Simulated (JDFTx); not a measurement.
# HfB: band-structure run

System: HfB (Fm-3m, 2 atoms in the cell).
Method: Kohn-Sham DFT of a periodic cell, PBE, PseudoDojo-SR-PBE-0.5-standard, no spin polarisation (JDFTx 1.7.0 (patched build)).

The structure derives from an entry of the Crystallography Open Database.

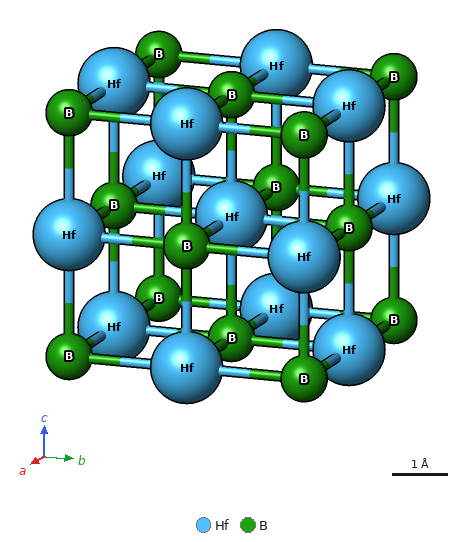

The input geometry (ball-and-stick view of the cell 4 times as large as that of the calculation, set on its symmetry axes, seen slightly off an axis). An atom can appear more than once, as a periodic image.

Input
```
lattice \
    0.0000000000     4.3652673479     4.3652673479 \
    4.3652673479     0.0000000000     4.3652673479 \
    4.3652673479     4.3652673479     0.0000000000
coords-type Cartesian
ion Hf     4.3652673479     4.3652673479     4.3652673479 1
ion B      0.0000000000     0.0000000000     0.0000000000 1

ion-species pseudo/Hf.upf
ion-species pseudo/B.upf
elec-cutoff 38 304
elec-ex-corr gga-PBE
elec-smearing Fermi 0.0018374661
elec-n-bands 13
electronic-minimize nIterations 30 energyDiffThreshold 1e-06
davidson-band-ratio 1.3
forces-output-coords Cartesian
include path.kpoints
symmetries none
fix-electron-density run.$VAR

dump-name bands.$VAR
dump End Ecomponents EigStats BandEigs Kpoints Forces
```

File path.kpoints
```
kpoint +0.0000000000 +0.0000000000 +0.0000000000 0.020000000000
kpoint +0.0714285714 +0.0000000000 +0.0714285714 0.020000000000
kpoint +0.1428571429 +0.0000000000 +0.1428571429 0.020000000000
kpoint +0.2142857143 +0.0000000000 +0.2142857143 0.020000000000
kpoint +0.2857142857 +0.0000000000 +0.2857142857 0.020000000000
kpoint +0.3571428571 +0.0000000000 +0.3571428571 0.020000000000
kpoint +0.4285714286 +0.0000000000 +0.4285714286 0.020000000000
kpoint +0.5000000000 +0.0000000000 +0.5000000000 0.020000000000
kpoint +0.5000000000 +0.0833333333 +0.5833333333 0.020000000000
kpoint +0.5000000000 +0.1666666667 +0.6666666667 0.020000000000
kpoint +0.5000000000 +0.2500000000 +0.7500000000 0.020000000000
kpoint +0.4375000000 +0.3125000000 +0.7500000000 0.020000000000
kpoint +0.3750000000 +0.3750000000 +0.7500000000 0.020000000000
kpoint +0.3281250000 +0.3281250000 +0.6562500000 0.020000000000
kpoint +0.2812500000 +0.2812500000 +0.5625000000 0.020000000000
kpoint +0.2343750000 +0.2343750000 +0.4687500000 0.020000000000
kpoint +0.1875000000 +0.1875000000 +0.3750000000 0.020000000000
kpoint +0.1406250000 +0.1406250000 +0.2812500000 0.020000000000
kpoint +0.0937500000 +0.0937500000 +0.1875000000 0.020000000000
kpoint +0.0468750000 +0.0468750000 +0.0937500000 0.020000000000
kpoint +0.0000000000 +0.0000000000 +0.0000000000 0.020000000000
kpoint +0.0833333333 +0.0833333333 +0.0833333333 0.020000000000
kpoint +0.1666666667 +0.1666666667 +0.1666666667 0.020000000000
kpoint +0.2500000000 +0.2500000000 +0.2500000000 0.020000000000
kpoint +0.3333333333 +0.3333333333 +0.3333333333 0.020000000000
kpoint +0.4166666667 +0.4166666667 +0.4166666667 0.020000000000
kpoint +0.5000000000 +0.5000000000 +0.5000000000 0.020000000000
kpoint +0.5250000000 +0.4500000000 +0.5250000000 0.020000000000
kpoint +0.5500000000 +0.4000000000 +0.5500000000 0.020000000000
kpoint +0.5750000000 +0.3500000000 +0.5750000000 0.020000000000
kpoint +0.6000000000 +0.3000000000 +0.6000000000 0.020000000000
kpoint +0.6250000000 +0.2500000000 +0.6250000000 0.020000000000
kpoint +0.5625000000 +0.2500000000 +0.6875000000 0.020000000000
kpoint +0.5000000000 +0.2500000000 +0.7500000000 0.020000000000
kpoint +0.5000000000 +0.2916666667 +0.7083333333 0.020000000000
kpoint +0.5000000000 +0.3333333333 +0.6666666667 0.020000000000
kpoint +0.5000000000 +0.3750000000 +0.6250000000 0.020000000000
kpoint +0.5000000000 +0.4166666667 +0.5833333333 0.020000000000
kpoint +0.5000000000 +0.4583333333 +0.5416666667 0.020000000000
kpoint +0.5000000000 +0.5000000000 +0.5000000000 0.020000000000
kpoint +0.4791666667 +0.4791666667 +0.5416666667 0.020000000000
kpoint +0.4583333333 +0.4583333333 +0.5833333333 0.020000000000
kpoint +0.4375000000 +0.4375000000 +0.6250000000 0.020000000000
kpoint +0.4166666667 +0.4166666667 +0.6666666667 0.020000000000
kpoint +0.3958333333 +0.3958333333 +0.7083333333 0.020000000000
kpoint +0.3750000000 +0.3750000000 +0.7500000000 0.020000000000
kpoint +0.6250000000 +0.2500000000 +0.6250000000 0.020000000000
kpoint +0.5833333333 +0.1666666667 +0.5833333333 0.020000000000
kpoint +0.5416666667 +0.0833333333 +0.5416666667 0.020000000000
kpoint +0.5000000000 +0.0000000000 +0.5000000000 0.020000000000
```

Hardware: 1 thread of Intel Xeon (Granite Rapids), 32 GiB of memory available, shared host.

Command:
```bash
jdftx -c 1 -i bands.in -o bands.out
```

What the program printed
```
*************** JDFTx 1.7.0 (patched build) ***************

Input parsed successfully to the following command list (including defaults):
[... the input with its defaults ...]

---------- Initializing the Grid ----------
R =
[            0      4.36527      4.36527  ]
[      4.36527            0      4.36527  ]
[      4.36527      4.36527            0  ]
unit cell volume = 166.365
G =
[  -0.719679   0.719679   0.719679  ]
[   0.719679  -0.719679   0.719679  ]
[   0.719679   0.719679  -0.719679  ]
Minimum fftbox size, Smin = [  52  52  52  ]
Chosen fftbox size, S = [  54  54  54  ]

---------- Initializing tighter grid for wavefunction operations ----------
R =
[            0      4.36527      4.36527  ]
[      4.36527            0      4.36527  ]
[      4.36527      4.36527            0  ]
unit cell volume = 166.365
G =
[  -0.719679   0.719679   0.719679  ]
[   0.719679  -0.719679   0.719679  ]
[   0.719679   0.719679  -0.719679  ]
Minimum fftbox size, Smin = [  36  36  36  ]
Chosen fftbox size, S = [  36  36  36  ]

---------- Exchange Correlation functional ----------
Initalized PBE GGA exchange.
Initalized PBE GGA correlation.

---------- Setting up pseudopotentials ----------
Width of ionic core gaussian charges (only for fluid interactions / plotting) set to 0

Reading pseudopotential file 'pseudo/Hf.upf':
  'Hf' pseudopotential, 'PBE' functional
  Generated using ONCVPSP code by D. R. Hamann
  12 valence electrons, 4 orbitals, 8 projectors, 1001 radial grid points, with lMax = 3
    5S    l: 0   occupation:  2.0   eigenvalue: -2.462799
    5P    l: 1   occupation:  6.0   eigenvalue: -1.307320
    5D    l: 2   occupation:  2.0   eigenvalue: -0.098817
    6S    l: 0   occupation:  2.0   eigenvalue: -0.187732
  Core radius for overlap checks: 2.38 bohrs.

Reading pseudopotential file 'pseudo/B.upf':
  'B' pseudopotential, 'PBE' functional
  Generated using ONCVPSP code by D. R. Hamann
  3 valence electrons, 2 orbitals, 4 projectors, 1001 radial grid points, with lMax = 1
    2S    l: 0   occupation:  2.0   eigenvalue: -0.347027
    2P    l: 1   occupation:  1.0   eigenvalue: -0.132548
  Core radius for overlap checks: 1.18 bohrs.

Initialized 2 species with 2 total atoms.

Folded 50 k-points by 1x1x1 to 50 k-points.

---------- Setting up k-points, bands, fillings ----------
No reducable k-points.
Computing the number of bands and number of electrons
Calculating initial fillings.
nElectrons:  15.000000   nBands: 13   nStates: 50

----- Setting up reduced wavefunction bases (one per k-point) -----
average nbasis = 1857.820 , ideal nbasis = 1861.367

---------- Setting up ewald sum ----------
Optimum gaussian width for ewald sums = 1.982629 bohr.
Real space sum over 1331 unit cells with max indices [  5  5  5  ]
Reciprocal space sum over 2197 terms with max indices [  6  6  6  ]

---------- Allocating electronic variables ----------
Reading n from file 'run.n' ... done
Initializing wave functions:  linear combination of atomic orbitals

----------- Band structure minimization -------------
Minimization will be done independently for each quantum number.

---- Minimization of quantum number:     0  [ +0.0000000 +0.0000000 +0.0000000 ]  0.040000000 ----
BandDavidson: Iter:   0  Eband: +0.101269466801554
BandDavidson: Iter:   1  Eband: +0.097451183525490  dEband: -3.818283e-03
BandDavidson: Iter:   2  Eband: +0.097119678932084  dEband: -3.315046e-04
BandDavidson: Iter:   3  Eband: +0.097065406658271  dEband: -5.427227e-05
[... 661 lines of inner loops ...]
BandDavidson: Iter:   6  Eband: +0.110248464268610  dEband: -1.027292e-06
BandDavidson: Iter:   7  Eband: +0.110247887622443  dEband: -5.766462e-07
BandDavidson: Converged (dEband<1.000000e-06)
	FillingsUpdate:  mu: +0.589268165  nElectrons: 15.000000
WARNING: these k-points are no uniform mesh, so that mu and the fillings of partly filled bands are only those of these points: take mu from the calculation that made the density or potential.

Dumping 'bands.eigStats' ...
	eMin: -1.650187 at state 0 ( [ +0.000000 +0.000000 +0.000000 ] spin 0 )
	HOMO: +0.587451 at state 18 ( [ +0.093750 +0.093750 +0.187500 ] spin 0 )
	mu  : +0.589268
	LUMO: +0.589940 at state 8 ( [ +0.500000 +0.083333 -0.416667 ] spin 0 )
	eMax: +1.060160 at state 26 ( [ +0.500000 +0.500000 +0.500000 ] spin 0 )
	HOMO-LUMO gap: +0.002489
	Optical gap  : +0.035393 at state 3 ( [ +0.214286 +0.000000 +0.214286 ] spin 0 )
Done!
```

Results in brief

```csv
quantity,value
outcome,converged
space group (tolerance 0.01 Å),Fm-3m (225)
electrons treated,15
gap on the band path,0.00 eV
wall time,8.8 s
peak memory,0.09 GiB
```

Notes

Spin–orbit coupling is left out, which matters for Hf.
